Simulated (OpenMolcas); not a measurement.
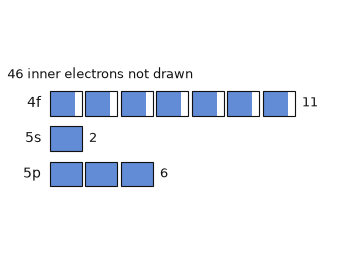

The outer shells of the leading configuration of the lowest level: a box for each of the 2l + 1 orbitals, shaded by the share of the shell that is filled, with the electron count at the right.

# Run report: Er³⁺, multiconfigurational calculation (part 1 of 2)

System: Er³⁺, among 3 point charges of −0.5 e at 2.25 Å, trigonal planar (D3h), whose field is part of the energies.
Method: state-averaged CASSCF, active space 11 electrons in the shell 4f, basis ANO-RCC-VTZP, DKH2 scalar Hamiltonian, spin-orbit coupling by RASSI with atomic mean-field integrals (OpenMolcas).

**The input**
```
&GATEWAY
Coord
1

Er 0.0 0.0 0.0
Basis=ANO-RCC-VTZP
Group=NoSym
NoMove
AngMom=0.0 0.0 0.0
AMFI
XField
3 Angstrom 0
2.250000 0.000000 0.000000 -0.500000
-1.125000 1.948557 0.000000 -0.500000
-1.125000 -1.948557 0.000000 -0.500000
&SEWARD
&RASSCF
FileOrb=start.orb
Symmetry=1
Spin=4
nActEl=11 0 0
Inactive=27
Ras2=7
CIRoot=35 35 1
SDav=35
CIMx=300
Iter=120 100
PrWF=0.3
OrbListing=Nothing
MaxOrb=0
>>> COPY $Project.JobIph JOB001
&RASSCF
FileOrb=start.orb
Symmetry=1
Spin=2
nActEl=11 0 0
Inactive=27
Ras2=7
CIRoot=112 112 1
SDav=112
CIMx=300
Iter=120 100
PrWF=0.3
OrbListing=Nothing
MaxOrb=0
CIOnly
>>> COPY $Project.JobIph JOB002
&RASSI
NrOfJobIphs=2 30 62
1 2 3 4 5 6 7 8 9 10 11 12 13 14 15 16 17 18 19 20 21 22 23 24 25 26 27
28 29 30
1 2 3 4 5 6 7 8 9 10 11 12 13 14 15 16 17 18 19 20 21 22 23 24 25 26 27
28 29 30 31 32 33 34 35 36 37 38 39 40 41 42 43 44 45 46 47 48 49 50 51
52 53 54 55 56 57 58 59 60 61 62
IphNames
JOB001
JOB002
EJob
SpinOrbit
DIPRint=1.0
SOCoupling=1000.0
Subsets=2
Property=9
'ANGMOM' 1 'ANGMOM' 2 'ANGMOM' 3 'MLTPL  1' 1 'MLTPL  1' 2 'MLTPL  1' 3
'AMFI' 1 'AMFI' 2 'AMFI' 3
SOProperty=3
'ANGMOM' 1 'ANGMOM' 2 'ANGMOM' 3
```

The file start.orb holds starting orbitals from an earlier step. A driver script formed the levels outside the program, from RASSI's spin-orbit matrix and the active-space energies, averaged over the components of each term or state.

Hardware: 1 thread of Intel Xeon (Granite Rapids), 64 GiB of memory available, shared host.

Command:
```bash
OMP_NUM_THREADS=1 MOLCAS_MEM=2252 MOLCAS_PROJECT=a pymolcas a.inp > a.log  # once for each step of the input, in one work folder
```

**Log (extracts)**
```
--- SEWARD ---
Basis set label: ER.ANO-RCC...8S7P5D3F2G1H.

      Electronic valence basis set:
      ------------------
      Associated Effective Charge  68.000000 au
      Associated Actual Charge     68.000000 au
      Nuclear Model: Point charge

      Shell  nPrim  nBasis  Cartesian Spherical Contaminant
         s      25       8        X
         p      22       7        X
         d      15       5                 X
         f      11       3                 X
         g       4       2                 X
         h       2       1                 X
                  Relativistic Douglas-Kroll-Hess integrals:
                    - DKH order of Hamiltonian: 2
                    - DKH order of Properties : 0
                  Atomic mean-field integrals
--- RASSCF ---
Wave function specifications:
      -----------------------------

      Number of closed shell electrons          54
      Number of electrons in active shells      11
      Max number of holes in RAS1 space          0
      Max nr of electrons in RAS3 space          0
      Number of inactive orbitals               27
      Number of active orbitals                  7
      Number of secondary orbitals              70
      Spin quantum number                      1.5
      State symmetry                             1
Orbital specifications:
      -----------------------

      Symmetry species                           1
                                                 a
      Frozen orbitals                            0
      Inactive orbitals                         27
      Active orbitals                            7
      RAS1 orbitals                              0
      RAS2 orbitals                              7
      RAS3 orbitals                              0
      Secondary orbitals                        70
      Deleted orbitals                           0
      Number of basis functions                104
      Number of CSFs                            35
      Number of root(s) required                35
      Iter CI   SX   CI       RASSCF       Energy    max ROT     max BLB   max BLB  Level Ln srch  Step   QN
          iter iter root      energy       change     param      element    value   shift minimum  type update
 Nr of preliminary CI iterations:   1
      Total energies have been shifted. Add               -13000.00 au
        1   1   11    0   -73.77033220    0.00E+00  -7.40E-02   34  68 1  3.71E-01*  0.00   0.00    SX    NO
        2   1   12    0   -73.80237299   -3.20E-02*  7.38E-02   31  65 1 -3.68E-01*  0.04   0.00    SX    NO
        3   1   11    0   -73.76837312    3.40E-02*  7.66E-02   31  65 1  4.35E-01*  0.00   0.00    SX    NO
        4   1   12    0   -73.75977234    8.60E-03*  7.96E-02   31  65 1 -4.21E-01*  0.09   0.00    SX    NO
        5   1   11    0   -73.73721582    2.26E-02*  4.28E-02   31  65 1  4.74E-01*  0.00   0.49    SX   YES
        6   1   10    0   -73.93416083   -1.97E-01*  1.93E-03   31  72 1  2.98E-02*  0.00   0.94    QN   YES
        7   1    9    0   -73.93517845   -1.02E-03*  1.05E-03   31  65 1  5.73E-03*  0.00   0.93    QN   YES
        8   1    8    0   -73.93521896   -4.05E-05* -1.24E-04   27  43 1  6.85E-04*  0.00   0.99    QN   YES
        9   1    6    0   -73.93521977   -8.18E-07* -7.59E-06   15  37 1  1.40E-04*  0.00   0.99    QN   YES
       10   1    4    0   -73.93521978   -6.07E-09   1.58E-06   15  37 1  8.17E-06   0.00   1.06    QN   YES
      Convergence after 10 iterations
       11   1    4    0   -73.93521978   -4.00E-11   1.58E-06   25  51 1  9.76E-07   0.00   1.06    QN   YES
      Natural orbitals and occupation numbers for root  1
      sym 1:   1.500098   1.499955   1.500098   1.999772   1.508588   1.499955   1.491534
      Natural orbitals and occupation numbers for root  2
      sym 1:   1.500000   1.500000   1.500000   2.000000   1.500560   1.500000   1.499440
      Natural orbitals and occupation numbers for root  3
      sym 1:   1.479165   1.520684   1.999578   1.000422   2.000000   1.520835   1.479316
::    RASSCF root number  1 Total energy: -13074.01935587
::    RASSCF root number  2 Total energy: -13074.01935548
::    RASSCF root number  3 Total energy: -13074.01901310
::    RASSCF root number  4 Total energy: -13074.01901310
::    RASSCF root number  5 Total energy: -13074.01874720
::    RASSCF root number  6 Total energy: -13074.01874720
::    RASSCF root number  7 Total energy: -13074.01853610
::    RASSCF root number  8 Total energy: -13074.01844824
::    RASSCF root number  9 Total energy: -13074.01826516
::    RASSCF root number 10 Total energy: -13074.01826516
::    RASSCF root number 11 Total energy: -13074.01811009
::    RASSCF root number 12 Total energy: -13074.01811009
::    RASSCF root number 13 Total energy: -13074.01805376
::    RASSCF root number 14 Total energy: -13073.93586902
::    RASSCF root number 15 Total energy: -13073.93575546
::    RASSCF root number 16 Total energy: -13073.93575546
::    RASSCF root number 17 Total energy: -13073.93537737
::    RASSCF root number 18 Total energy: -13073.93537737
::    RASSCF root number 19 Total energy: -13073.93524228
::    RASSCF root number 20 Total energy: -13073.93441994
::    RASSCF root number 21 Total energy: -13073.93436891
::    RASSCF root number 22 Total energy: -13073.88765187
::    RASSCF root number 23 Total energy: -13073.88765187
::    RASSCF root number 24 Total energy: -13073.88765153
::    RASSCF root number 25 Total energy: -13073.88759599
::    RASSCF root number 26 Total energy: -13073.88759599
::    RASSCF root number 27 Total energy: -13073.88745632
::    RASSCF root number 28 Total energy: -13073.88745632
::    RASSCF root number 29 Total energy: -13073.88738731
::    RASSCF root number 30 Total energy: -13073.88733907
--- RASSCF ---
Wave function specifications:
      -----------------------------

      Number of closed shell electrons          54
      Number of electrons in active shells      11
      Max number of holes in RAS1 space          0
      Max nr of electrons in RAS3 space          0
      Number of inactive orbitals               27
      Number of active orbitals                  7
      Number of secondary orbitals              70
      Spin quantum number                      0.5
      State symmetry                             1
Orbital specifications:
      -----------------------

      Symmetry species                           1
                                                 a
      Frozen orbitals                            0
      Inactive orbitals                         27
      Active orbitals                            7
      RAS1 orbitals                              0
      RAS2 orbitals                              7
      RAS3 orbitals                              0
      Secondary orbitals                        70
      Deleted orbitals                           0
      Number of basis functions                104
      Number of CSFs                           112
      Number of root(s) required               112
      Iter CI   SX   CI       RASSCF       Energy    max ROT     max BLB   max BLB  Level Ln srch  Step   QN
          iter iter root      energy       change     param      element    value   shift minimum  type update
 Nr of preliminary CI iterations:   1
        1   1    0    0-13073.80918701    0.00E+00   0.00E+00   29  63 1 -9.40E-03*  0.00   0.00    SX    NO
      Natural orbitals and occupation numbers for root  1
      sym 1:   1.551141   1.551141   1.616757   1.551968   1.616757   1.562727   1.549510
      Natural orbitals and occupation numbers for root  2
      sym 1:   1.550020   1.538838   1.595706   1.616246   1.587653   1.564073   1.547464
      Natural orbitals and occupation numbers for root  3
      sym 1:   1.587684   1.616228   1.549966   1.538801   1.564128   1.595682   1.547510
::    RASSCF root number  1 Total energy: -13073.93674320
::    RASSCF root number  2 Total energy: -13073.93672946
::    RASSCF root number  3 Total energy: -13073.93672946
::    RASSCF root number  4 Total energy: -13073.93668495
::    RASSCF root number  5 Total energy: -13073.93668495
::    RASSCF root number  6 Total energy: -13073.93661145
::    RASSCF root number  7 Total energy: -13073.93659990
::    RASSCF root number  8 Total energy: -13073.93649709
::    RASSCF root number  9 Total energy: -13073.93649709
::    RASSCF root number 10 Total energy: -13073.93636889
::    RASSCF root number 11 Total energy: -13073.93636889
::    RASSCF root number 12 Total energy: -13073.91002434
::    RASSCF root number 13 Total energy: -13073.90991788
::    RASSCF root number 14 Total energy: -13073.90991788
::    RASSCF root number 15 Total energy: -13073.90961279
::    RASSCF root number 16 Total energy: -13073.90961279
::    RASSCF root number 17 Total energy: -13073.90914401
::    RASSCF root number 18 Total energy: -13073.90914364
::    RASSCF root number 19 Total energy: -13073.90854315
::    RASSCF root number 20 Total energy: -13073.90854315
::    RASSCF root number 21 Total energy: -13073.89691360
::    RASSCF root number 22 Total energy: -13073.89691360
::    RASSCF root number 23 Total energy: -13073.89610246
::    RASSCF root number 24 Total energy: -13073.89610239
::    RASSCF root number 25 Total energy: -13073.89535720
::    RASSCF root number 26 Total energy: -13073.89535720
::    RASSCF root number 27 Total energy: -13073.89470574
::    RASSCF root number 28 Total energy: -13073.89470574
::    RASSCF root number 29 Total energy: -13073.89417564
::    RASSCF root number 30 Total energy: -13073.89417204
```

(Continued in part 2.) Outcome of the run: converged.

The OpenMolcas run behind this took 32 s of wall time on one thread of Intel Xeon 6975P-C (Granite Rapids). The machine was shared with other jobs, which can slow a run.
